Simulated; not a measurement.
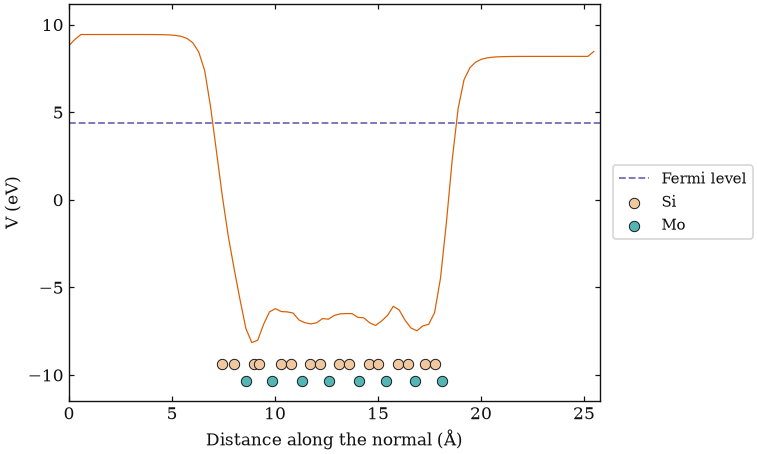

Plane-averaged electrostatic potential energy of an electron across the slab; circles at the bottom mark the heights of the atoms (positions after relaxation).

The input:

```
crystal:
  lattice:
    - [4.5146191189, 0.0, 0.0]
    - [1.1334210364, 6.2809424362, 0.0]
    - [0.0, 0.0, 25.757638194]
  atoms:
    - { symbol: Si, position: [0.5460207231, 0.8054374528, 0.2911757648] }
    - { symbol: Si, position: [0.0990585732, 0.6138822456, 0.3091503544] }
    - { symbol: Mo, position: [0.6450792963, 0.4193196984, 0.327407138] }
    - { symbol: Si, position: [0.1911000194, 0.2247571512, 0.3456639215] }
    - { symbol: Si, position: [0.7441378695, 0.0332019441, 0.3636385112] }
    - { symbol: Mo, position: [0.2901585926, 0.8386393968, 0.3818952947] }
    - { symbol: Si, position: [0.8361793157, 0.6440768496, 0.4001520783] }
    - { symbol: Si, position: [0.3892171658, 0.4525216425, 0.4181266679] }
    - { symbol: Mo, position: [0.9352378889, 0.2579590952, 0.4363834515] }
    - { symbol: Si, position: [0.481258612, 0.063396548, 0.454640235] }
    - { symbol: Si, position: [0.034296462, 0.8718413409, 0.4726148247] }
    - { symbol: Mo, position: [0.5803171852, 0.6772787936, 0.4908716082] }
    - { symbol: Si, position: [0.1263379083, 0.4827162464, 0.5091283918] }
    - { symbol: Si, position: [0.6793757583, 0.2911610393, 0.5271029814] }
    - { symbol: Mo, position: [0.2253964815, 0.0965984921, 0.545359765] }
    - { symbol: Si, position: [0.7714172046, 0.9020359448, 0.5636165485] }
    - { symbol: Si, position: [0.3244550546, 0.7104807377, 0.5815911382] }
    - { symbol: Mo, position: [0.8704757777, 0.5159181905, 0.5998479217] }
    - { symbol: Si, position: [0.4164965009, 0.3213556432, 0.6181047053] }
    - { symbol: Si, position: [0.9695343509, 0.1298004361, 0.6360792949] }
    - { symbol: Mo, position: [0.515555074, 0.9352378889, 0.6543360785] }
    - { symbol: Si, position: [0.0615757972, 0.7406753416, 0.672592862] }
    - { symbol: Si, position: [0.6146136472, 0.5491201345, 0.6905674517] }
    - { symbol: Mo, position: [0.1606343703, 0.3545575873, 0.7088242352] }
basis:
  ecutwfc: 420
kpoints:
  mp_grid: { grid: [8, 6, 1] }
hamiltonian:
  xc: pbesol
scf:
  occupations: { method: gaussian, width: 0.1 }
output:
  forces: true
  eigenvalues: true
  write_density: true
  write_potential: true
  elf: true
  volumetric_format: npy
relax:
  adjacent_minimum: "off"
  f_tol: 0.02
  max_steps: 60
efield:
  axis: 3
  dipole_correction: true
  ramp_width: 0.04
```

Launched with:
```bash
dft run input.yaml --threads 2 --pin off --max-ram 5120MiB --backend cpu --events-out ev --progress --plain --runs-dir out
```

**Read off the work function of each face.**

The work function is 3.78 eV at the right face and 5.03 eV at the left.

**Do the two faces differ, and what does that say about the slab's dipole?**

The vacuum level is 1.25 eV higher at the left than at the right, so the slab carries a dipole along its normal; the ramp in the vacuum, at or near the edge of the plot, is the dipole correction that keeps each side flat.

**How thick are slab and vacuum?**

The outermost atoms are 10.7 Å apart, which leaves 15.1 Å of vacuum in a cell 25.8 Å high.

Run time: the PBEsol relaxation behind this (24 atoms in its input) needed 17 min on 2 threads of AMD EPYC 7R43 (Zen 3), with a peak memory of 2.3 GiB. The host was shared, so the time is rough. The program was a development build.
